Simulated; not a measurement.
# LaAuSb: simulated valence spectra at two photon energies

LaAuSb (space group P6₃/mmc, No. 194), with a = 4.638 Å and c = 16.831 Å. An LDA calculation by the program (a plane-wave cutoff of 420 eV and 12 × 12 × 2 k-points); the density of states was taken on 12 × 12 × 4 k-points. Each shell's density of states is weighted with its atomic cross section and broadened (Gaussian of 0.3 eV, Lorentzian of 0.1 eV growing by 0.03 eV per eV of depth).

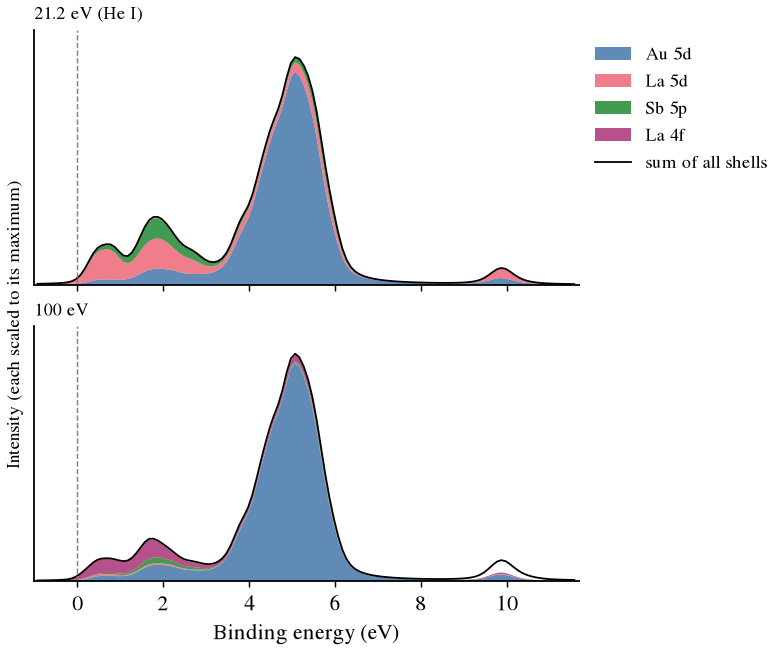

At 21.2 eV the plotted intensity is mostly Au 5d (72 %) with La 5d (20 %). At 100 eV the plotted intensity is mostly Au 5d (82 %) with La 4f (10 %). The share of Au 5d grows the most on going to the higher photon energy. Between 21.2 and 100 eV the cross section per electron falls by a factor of 300 for La 5d and of 17 for Au 5d. Another strong line lies outside the plot: Sb 4d at 28.8 eV (with 100 eV photons). Measured levels of such inner shells lie deeper. Spin–orbit coupling, left out here, splits the Sb 4d line. Deeper filled states (mostly La 5p, near 16.8 eV) aren't shown.

The levels are Kohn–Sham ones, so measured peaks can lie elsewhere, and satellites and background are missing. LDA puts filled localised shells such as Au 5d too close to the Fermi level. Spin–orbit coupling is left out; it splits the Au 5d level in two, over 1 eV apart.

Measured cost: 4.4 min on 4 threads of Arm Neoverse N1, shared host (SCF, bands and DOS, LDA, LaSbAu, 12 atoms, k-mesh 12×12×2, cutoff 420 eV, dense mesh 12×12×4).
